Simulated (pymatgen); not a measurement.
# NaCrGe₂O₆: X-ray powder diffraction

NaCrGe₂O₆, monoclinic, space group C2/c (No. 15), with a = 9.915 Å, b = 8.844 Å, c = 5.460 Å and β = 107.5°. This is a computed pattern, not a measured one: kinematic X-ray intensities for Co Kα radiation (1.7903 Å) from 10° to 55°, with the atoms at rest and neutral spherical atoms. Lines under 0.5 % of the strongest are left out.

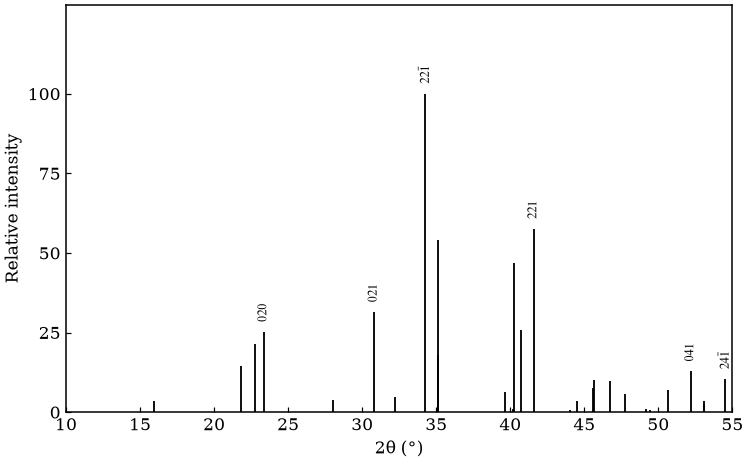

(221̄) dominates at 2θ = 34.26° (d = 3.039 Å). The next strongest, (221) at 41.59°, reaches 58 % of it. h + k is even for every line, because the cell is C-centred. The first line, (110) at 15.93°, comes from the widest-spaced planes that reflect noticeably, 6.458 Å apart. (310) and (311̄) lie only 0.02° apart near 35.1°, so a laboratory diffractometer would show them as one peak.

Measured cost: 1.5 s on 1 thread of Arm Neoverse V1, shared host (pymatgen, X-ray powder pattern, NaCrGe2O6).
